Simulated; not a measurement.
# ZnInGaO4: symmetry broken, then relaxed, part 2 of 2

This session takes ZnInGaO4 and sets out to disturb the structure and relax it again and break the symmetry and see whether a relaxation comes back.

DFT PBEsol, scalar-relativistic, plane waves, PAW.

### Step 8. Relaxing from there

File input.yaml:

```yaml
crystal:
  lattice:
    - [-1.6574560785, 2.8707981392, 0.0]
    - [-4.9723682355, -2.8707981393, 0.0]
    - [1.6574560785, 0.9569327131, 8.5829495154]
  atoms:
    - { symbol: Zn, position: [0.5030470429, 0.7185326119, 0.6527710635] }
    - { symbol: Zn, position: [-0.0038377352, 0.2194653422, 0.6585493856] }
    - { symbol: In, position: [0.4997992204, 0.5067303056, 0.0098788199] }
    - { symbol: In, position: [0.9986162714, 0.0014214168, 0.007445015] }
    - { symbol: Ga, position: [0.4989837208, 0.2857913308, 0.3585233424] }
    - { symbol: Ga, position: [-0.0025549237, 0.7879058762, 0.3626062753] }
    - { symbol: O, position: [0.4926297456, 0.7931950573, 0.8861853718] }
    - { symbol: O, position: [0.0021600583, 0.2916363466, 0.8834968637] }
    - { symbol: O, position: [0.4956033484, 0.2122511589, 0.1344426122] }
    - { symbol: O, position: [0.0027783608, 0.7063373048, 0.133701943] }
    - { symbol: O, position: [0.503886874, 0.6268193086, 0.3682448613] }
    - { symbol: O, position: [1.0007594127, 0.1240444159, 0.3610162835] }
    - { symbol: O, position: [0.5079544918, 0.3604982003, 0.5897594969] }
    - { symbol: O, position: [0.0001741117, 0.8653733242, 0.5933846656] }
basis:
  ecutwfc: 420
kpoints:
  mp_grid: { grid: [8, 6, 4] }
hamiltonian:
  xc: pbesol
scf:
  occupations: { method: gaussian, width: 0.05 }
output:
  forces: true
  stress: true
  eigenvalues: true
relax:
  adjacent_minimum: "off"
  f_tol: 0.01
  max_steps: 80
  cell: { stress_tol: 0.1 }
```

On the command line:

```bash
$ dft run input.yaml --threads 2 --pin off --max-ram 5120MiB --backend cpu --events-out ev --progress --plain --runs-dir out
```

What it wrote:

```text
Warning: RAYON_NUM_THREADS=2 ignored (pool sized by the plan → 2); use --threads N
Engine: dft, x86_64-unknown-linux-gnu
Pseudopotentials: kind: paw
Pseudopotential: Zn, paw, valence charge 12, recommended cutoff 420 eV (normal), Zn.paw
Pseudopotential: In, paw, valence charge 13, recommended cutoff 420 eV (normal), In.paw
Pseudopotential: Ga, paw, valence charge 13, recommended cutoff 420 eV (normal), Ga.paw
Pseudopotential: O, paw, valence charge 6, recommended cutoff 420 eV (normal), O.paw
Functional definition: PBEsol
  exchange = pbesol_x
  correlation = pbesol_c
Crystal: 14 atoms, lattice volume = 163.358 Å³
Basis set: ecut = 420 eV, 3213 PW (Γ), exchange–correlation on 48×80×120 points (8 copies of the dense FFT grid, shifted against one another)
Bands: 76, of which v1, the nominal top of the filled ones, is band 62 counted from 1 (61 counted from 0)
Symmetry: 1 space group operations
Space group: P1 (ITA 1), of the structure as read, at distance tolerance 5.5e-5 Å
k-points: 100 of 192 (time reversal used)
Non-local potential: Zn, projectors of the file, l = 0: 2, l = 1: 2, l = 2: 3, l = 3: 1
Non-local potential: In, projectors of the file, l = 0: 2, l = 1: 2, l = 2: 2, l = 3: 2
Non-local potential: Ga, projectors of the file, l = 0: 2, l = 1: 2, l = 2: 3, l = 3: 1
Non-local potential: O, projectors of the file, l = 0: 2, l = 1: 2, l = 2: 1
PAW form: soft (Blöchl's): semilocal exchange-correlation on the pseudo side does not see the compensation charge
PAW frozen core: Zn, regenerated for the run's functional, and the local potential with it (the file was generated under x = pbe(κ = 0.804, μ = 0.2195149727645171), c = pbe(β = 0.06672455060314922))
PAW frozen core: In, regenerated for the run's functional, and the local potential with it (the file was generated under x = pbe(κ = 0.804, μ = 0.2195149727645171), c = pbe(β = 0.06672455060314922))
PAW frozen core: Ga, regenerated for the run's functional, and the local potential with it (the file was generated under x = pbe(κ = 0.804, μ = 0.2195149727645171), c = pbe(β = 0.06672455060314922))
PAW frozen core: O, regenerated for the run's functional, and the local potential with it (the file was generated under x = pbe(κ = 0.804, μ = 0.2195149727645171), c = pbe(β = 0.06672455060314922))
PAW one-centre angular grid: Zn, 590 points (default); XC on 64 Gauss nodes
PAW one-centre angular grid: In, 590 points (default); XC on 64 Gauss nodes
PAW one-centre angular grid: Ga, 590 points (default); XC on 64 Gauss nodes
PAW one-centre angular grid: O, 110 points (default); XC on 64 Gauss nodes
Initial density: superposition of atomic densities (neutral atoms: chi_scale 0, normalization atom), corrected by the library's trained network
Initial wavefunctions: pseudopotential atomic-orbital guess
Functional: x = pbesol(κ = 0.804, μ = 0.12345679012345678), c = pbesol(β = 0.046)
SCF iter   1: F=—  HF=-29589.202987 eV  |F-HF|=—  |Δ(HF+E_count)|=         —  Δρ=1.65e-2  dr2=3.61e-1  ethr=1.77e-3  ⟨swp⟩=6.1  Hψ=28615  notcnv=0  defer=56
preconditioner: auto → Resta (q_TF=auto, 2.606 Å⁻¹)  ε∞=5.3  [insulator: Δε(μ)=1.033 eV  Ē_g=15.533 eV  σ=0.050 eV  W_gap=1.00  n_scr=52 (ndim 8)  ℏωp=32.4 eV  f_vac=0.042  D(μ)=0.00/eV (n_scr^D=0)  ε∞_Penn≈5.3]
SCF iter   2: F=—  HF=-29589.102622 eV  |F-HF|=—  |Δ(HF+E_count)|=   1.00e-1  Δρ=2.68e-3  dr2=8.35e-3  ethr=2.91e-4  ⟨swp⟩=2.2  Hψ=12448  notcnv=0  defer=778
SCF iter   3: F=—  HF=-29589.101451 eV  |F-HF|=—  |Δ(HF+E_count)|=   1.17e-3  Δρ=1.30e-3  dr2=2.81e-3  ethr=6.73e-6  ⟨swp⟩=3.0  Hψ=13960  notcnv=0  defer=778
SCF iter   4: F=—  HF=-29589.101234 eV  |F-HF|=—  |Δ(HF+E_count)|=   2.17e-4  Δρ=5.10e-4  dr2=4.06e-4  ethr=2.27e-6  ⟨swp⟩=2.9  Hψ=13131  notcnv=0  defer=778
SCF iter   5: F=—  HF=-29589.101171 eV  |F-HF|=—  |Δ(HF+E_count)|=   6.29e-5  Δρ=1.59e-4  dr2=5.17e-5  ethr=3.27e-7  ⟨swp⟩=2.0  Hψ=12966  notcnv=0  defer=778
SCF iter   6: F=—  HF=-29589.101149 eV  |F-HF|=—  |Δ(HF+E_count)|=   2.20e-5  Δρ=6.96e-5  dr2=7.91e-6  ethr=4.17e-8  ⟨swp⟩=2.0  Hψ=10534  notcnv=0  defer=778
SCF iter   7: F=—  HF=-29589.101154 eV  |F-HF|=—  |Δ(HF+E_count)|=   4.61e-6  Δρ=4.94e-5  dr2=3.16e-6  ethr=6.38e-9  ⟨swp⟩=2.0  Hψ=12794  notcnv=0  defer=778
SCF iter   8: F=—  HF=-29589.101153 eV  |F-HF|=—  |Δ(HF+E_count)|=   6.97e-7  Δρ=9.11e-6  dr2=1.09e-7  ethr=2.55e-9  ⟨swp⟩=2.0  Hψ=12381  notcnv=0  defer=778
SCF iter   9: F=-29589.101153 eV  HF=-29589.101153 eV  |F-HF|=8.51e-8  |Δ(HF+E_count)|=   1.39e-7  Δρ=8.52e-6  dr2=8.22e-8  ethr=8.06e-11  ⟨swp⟩=10.4  Hψ=33003  notcnv=0
SCF 1 converged in 9 iterations: F = -29589.101153 eV  dr2 = 8.22e-8
relax step   1: F+E_penalty+E_count = -29589.10115315 eV  Δ(F+E_penalty+E_count) = +0.000e0 eV  max|allowed force component| = 4.510e-1 eV/Å  Δτ_max = 0.0000 Å  P = +0.143 GPa  Ω = 163.358 Å³  (9 SCF iters, dr2 threshold 1.00e-7 eV, accepted)
[... 13 lines left out ...]
relax step   2: F+E_penalty+E_count = -29589.13339056 eV  Δ(F+E_penalty+E_count) = -3.224e-2 eV  max|allowed force component| = 2.868e-1 eV/Å  Δτ_max = 0.0223 Å  P = +0.124 GPa  Ω = 163.298 Å³  energy of the carried Pulay correction = +2.840e-4 eV  (6 SCF iters, dr2 threshold 1.40e-6 eV, accepted)
[... 12 lines left out ...]
relax step   3: F+E_penalty+E_count = -29589.15543671 eV  Δ(F+E_penalty+E_count) = -2.205e-2 eV  max|allowed force component| = 4.071e-2 eV/Å  Δτ_max = 0.0306 Å  P = +0.023 GPa  Ω = 163.351 Å³  energy of the carried Pulay correction = +3.522e-5 eV  (7 SCF iters, dr2 threshold 1.40e-6 eV, accepted)
[... 10 lines left out ...]
relax step   4: F+E_penalty+E_count = -29589.15562337 eV  Δ(F+E_penalty+E_count) = -1.867e-4 eV  max|allowed force component| = 1.431e-2 eV/Å  Δτ_max = 0.0043 Å  P = -0.017 GPa  Ω = 163.369 Å³  energy of the carried Pulay correction = -4.856e-5 eV  (6 SCF iters, dr2 threshold 1.04e-7 eV, accepted)
[... 9 lines left out ...]
relax step   5: F+E_penalty+E_count = -29589.15571252 eV  Δ(F+E_penalty+E_count) = -8.914e-5 eV  max|allowed force component| = 1.368e-3 eV/Å  Δτ_max = 0.0007 Å  P = +0.005 GPa  Ω = 163.354 Å³  energy of the carried Pulay correction = +1.841e-5 eV  (5 SCF iters, dr2 threshold 1.28e-8 eV, accepted)
[... 8 lines left out ...]
relax step   6: F+E_penalty+E_count = -29589.15571140 eV  Δ(F+E_penalty+E_count) = +1.117e-6 eV  max|allowed force component| = 1.364e-3 eV/Å  Δτ_max = 0.0000 Å  P = +0.007 GPa  Ω = 163.354 Å³  stress off target by 1.47e-2 GPa  SCF on the basis re-selected at this cell (its energy is not comparable with the rows above)  (4 SCF iters)
basis re-selected at this cell: Δ(F+E_penalty+E_count) = +1.117e-6 eV, ΔP = +0.002 GPa vs the last step (what re-selecting the basis moved, of the pressure what is left beyond the Pulay correction that the steps carried, after the strain that the cell walked since its last selection, with what the two solves' SCF thresholds leave and, on support functions, any second-order correction that the steps lacked; it is no measure of the basis error at this ecutwfc). This SCF's stress stands 1.47e-2 GPa from its target on what of the cell is left free (relax.cell.stress_tol is 1.00e-1 GPa) and its largest allowed force component is 1.36e-3 eV/Å (relax.f_tol is 1.00e-2 eV/Å): within both
SCF converged after 4 iterations
Free energy (F): -29589.155711 eV
Harris-Foulkes:  -29589.155711 eV  (|F-HF|=4.37e-11)
Internal energy: -29589.155711 eV  (E = F + TS)
E sigma→0 (E₀):  -29589.155711 eV
Fermi energy:    8.908898 eV
--- Per-component energies (eV) ---
  E_band       = 30.560566
  E_kinetic    = 2384.624059
  E_local      = -11651.804360  (includes V_loc(G=0)·N_el)
  E_nonlocal   = 3242.602160
  E_hartree    = 4892.705660
  E_xc         = -1409.735226
  E_vxc        = -1159.872294  (∫ρ·V_xc dr)
  E_paw        = -16907.356958  (= ΣΔE_a)
  E_vpaw       = -2570.418114  (= ΣTr[D̂ρ^β])
  E_aug_tail   = 0.018135  (compensation charges beyond the density's cutoff)
  E_ewald      = -10144.283955
  E_core_change = 4.074774  (= ΣΔE_core)
  E_smearing   = -0.000000  (= −TS)
  E_closure    = 0.000000  (closes the sum)
  Σ components = -29589.155711   (vs F -29589.155711, Δ=0.00e0)
--- Forces (eV/Å), atoms counted from 1 ---
  atom   1  Zn     0.00021343     0.00004160    -0.00002524
  atom   2  Zn    -0.00015519    -0.00015378     0.00010831
  atom   3  In     0.00004778     0.00014440     0.00025904
  atom   4  In    -0.00018486    -0.00002008     0.00019837
  atom   5  Ga     0.00002529     0.00010964    -0.00097314
  atom   6  Ga    -0.00023654    -0.00009905    -0.00116345
  atom   7  O     -0.00015353    -0.00008595     0.00085562
  atom   8  O      0.00013272     0.00009046     0.00109926
  atom   9  O      0.00000307    -0.00003175    -0.00000888
  atom  10  O      0.00008251     0.00001516    -0.00005223
  atom  11  O      0.00003957    -0.00006599     0.00117833
  atom  12  O     -0.00000109     0.00003747     0.00123228
  atom  13  O      0.00003864    -0.00004831    -0.00136380
  atom  14  O      0.00014890     0.00006677    -0.00134651
  max |Σ_I F_I| component: 2.04e-6 eV/Å
--- Stress (GPa, compression-positive) ---
        0.003751       0.000289       0.001614
        0.000289       0.002787       0.000772
        0.001614       0.000772       0.014405
  P = ⅓ Tr σ = 0.0070 GPa (0.070 kbar)
--- Band table (eV; the first three rows and the last of 100) ---
  k-point 0: bands = ["-10.4232", "-9.6477", "-9.4769", "-9.0949", "-8.8662", "-8.7044", "-8.4937", "-8.3941", "-5.1277", "-5.1277", "-4.8726", "-4.8084", "-4.7116", "-4.6965", "-4.6965", "-4.6951", "-4.3992", "-4.3917", "-4.3587", "-4.3587", "-4.2828", "-4.1808", "-4.0516", "-3.9658", "-3.9657", "-3.9205", "-3.7968", "-3.1237", "1.2944", "2.8258", "3.1602", "3.1662", "3.2269", "3.2269", "3.2887", "3.5201", "3.5775", "4.0153", "4.3248", "4.3248", "4.3968", "4.4458", "4.5043", "4.6524", "4.8049", "5.7802", "5.7803", "5.8282", "5.9103", "6.0533", "6.7557", "6.8820", "6.8821", "6.9737", "7.1377", "7.4801", "7.5212", "7.5213", "7.7552", "7.8527", "8.3205", "8.3206", "9.4939", "12.6821", "13.2942", "13.6312", "14.0117", "14.1176", "14.8370", "15.5277", "16.9566", "17.3334", "18.4569", "18.4570", "18.6459", "18.8470"]
[... 3 lines left out ...]
--- Relaxed structure (5 steps of the walk, 5 accepted, 1 SCFs on fresh bases) ---
  F+E_penalty+E_count = -29589.15571140 eV   max|allowed force component| = 1.364e-3 eV/Å   (the final SCF, on the basis selected at the relaxed cell)
  cell:  # Å, volume = 163.3544 Å³
    - [-1.657404843783888, 2.870729478561693, -8.239395022491565e-6]
    - [-4.972241547104491, -2.870745076213858, 6.860981784443225e-5]
    - [1.657335693677048, 0.9568452687116618, 8.583146065337822]
  atoms:
    - { symbol: Zn, position: [0.5000126845411863, 0.7186864426719114, 0.6560609306210847] }
    - { symbol: Zn, position: [1.0270253163522716e-5, 0.2186804032318742, 0.6560571259221647] }
    - { symbol: In, position: [0.4999911787155741, 0.5029441004593154, 0.008820962795201963] }
    - { symbol: In, position: [0.9999917069953465, 0.002943493765153797, 0.008822961712291551] }
    - { symbol: Ga, position: [0.4999967844580529, 0.2871388915728902, 0.3614236649553754] }
    - { symbol: Ga, position: [2.1579777951701625e-6, 0.7871364000970761, 0.36142495914245765] }
    - { symbol: O, position: [0.499992139824041, 0.7950895742919944, 0.8852570610443696] }
    - { symbol: O, position: [-9.396171677061804e-6, 0.2950925709910074, 0.8852538112144275] }
    - { symbol: O, position: [0.49999559881242306, 0.21124317267767206, 0.13372366729518745] }
    - { symbol: O, position: [-2.5655629991596252e-6, 0.7112430085445809, 0.13372515898660964] }
    - { symbol: O, position: [0.5000021104539994, 0.6211647754256243, 0.3635046714575194] }
    - { symbol: O, position: [0.9999963089537127, 0.12116380486340576, 0.36350253208256794] }
    - { symbol: O, position: [0.5000096398240328, 0.363737634600533, 0.5912139467775313] }
    - { symbol: O, position: [1.1380825349425624e-5, 0.8637377269069624, 0.5912145456932111] }
```

Wall time 7.1 min (2 threads of Intel Xeon Platinum 8488C (Sapphire Rapids), shared host); peak memory 1.2 GiB.

The steps of the relaxation:

```
step  E - E(step 1) (eV/cell)  largest force component (eV/Å)  pressure (GPa)  volume (Å³)
   1                   0.0000                          0.4510            0.14       163.36
   2                  -0.0322                          0.2868            0.12       163.30
   3                  -0.0543                          0.0407            0.02       163.35
   4                  -0.0545                          0.0143           -0.02       163.37
   5                  -0.0546                          0.0014            0.00       163.35
   6                  -0.0546                          0.0014            0.01       163.35
```

Step 1 is the start. Step 6 repeats the geometry before it on a plane-wave basis chosen anew for that cell, so its energy need not be comparable with the rows above.

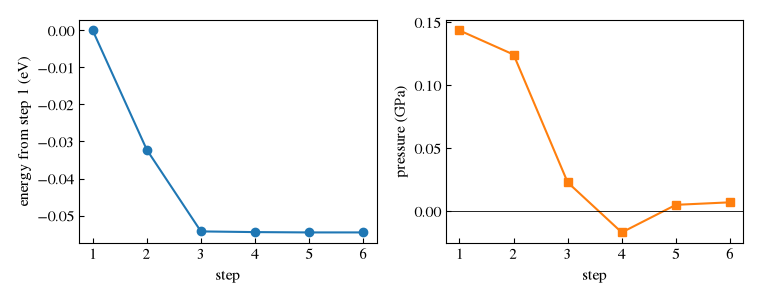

Energy and pressure along the relaxation.

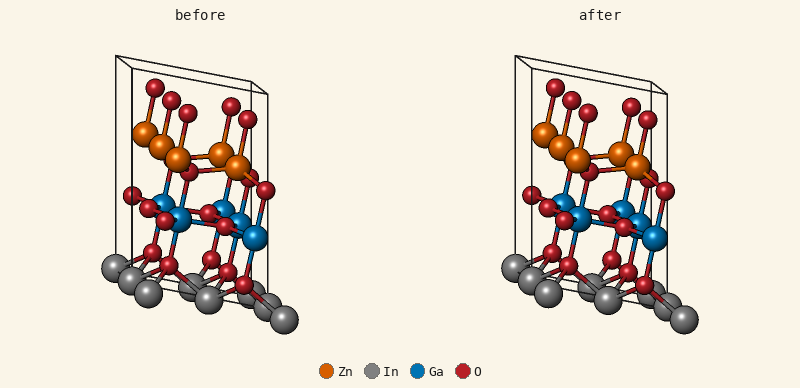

Before and after, at one scale. The change is too small to see at this scale.

|  | before | after | change |
| --- | --- | --- | --- |
| a (Å) | 3.315 | 3.315 | 0.0 % |
| b (Å) | 5.742 | 5.741 | 0.0 % |
| c (Å) | 8.794 | 8.794 | 0.0 % |
| volume (Å³/atom) | 11.67 | 11.67 | 0.0 % |
| shortest distance (Å) | 1.885 | 1.914 | +1.5 % |
| space group (0.01 Å) | P1 | R3m | changed |

### Step 9. Outcome

The summary covers parts 1 to 2. Changes of volume or cell count from the first structure of part 1.

| quantity | value |
| --- | --- |
| cost of the disturbance (symmetry broken, then relaxed, step 6) | 3.9 meV/atom |
| end of the relaxation, from the reference (symmetry broken, then relaxed, step 6) | -0.0 meV/atom |
| final space group (symmetry broken, then relaxed, step 6) | R3m (tolerance 0.05 Å; reference R3m) |
| volume change (symmetry broken, then relaxed, step 6) | -0.00 % |

Symmetry broken, then relaxed, step 6: it comes back to the reference (within 1.5 meV/atom), so the structure resists this disturbance. Where forces pass 15 eV/Å atoms stand far too close, the PAW spheres overlap strongly and those numbers are rough.
